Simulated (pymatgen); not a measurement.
# MnGaGe seen with X-rays and with neutrons

MnGaGe in the tetragonal space group P4/nmm, with a = 3.946 Å and c = 5.911 Å (computed by DFT). The two patterns below are simulations from the same structure, for Ag Kα radiation (0.5609 Å) and neutrons of 1.909 Å (without magnetic scattering). The axis Q = 4π sin θ/λ doesn’t depend on the wavelength, so lines of the same planes stand at the same place.

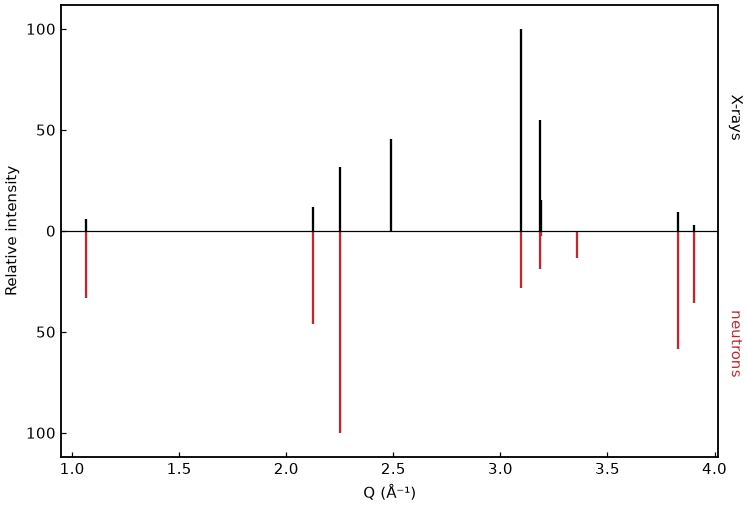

In the range that both cover, (112) (d = 2.029 Å) is the strongest line with X-rays and (110) (d = 2.790 Å) with neutrons. (110) goes from 31 % with X-rays to 100 % with neutrons. (112) goes from 100 % with X-rays to 29 % with neutrons. X-rays scatter from electrons, so Ge with 32 of them outweighs Mn with 25, and the atoms' scattering falls off towards high Q. Neutrons scatter from nuclei, without such a fall-off, and with scattering lengths that have nothing to do with the number of electrons: 8.2 fm for Ge, 7.3 fm for Ga and −3.7 fm for Mn. The negative sign of Mn means a phase opposite to that of the other nuclei. The X-ray pattern was computed with B factors of 1.0 to 1.4 Å², the neutron pattern with B factors of 0.8 to 1.0 Å². Both patterns are scaled to their strongest line in the range shown; lines under about 2 % are missing. Whether MnGaGe takes this structure at room conditions isn't tested here.

Wall times of the underlying runs (pymatgen, MnGaGe), all on 1 thread of Arm Neoverse V2, shared host:

| run | wall time |
| --- | --- |
| X-ray powder pattern | 1.2 s |
| neutron powder pattern | 1.3 s |
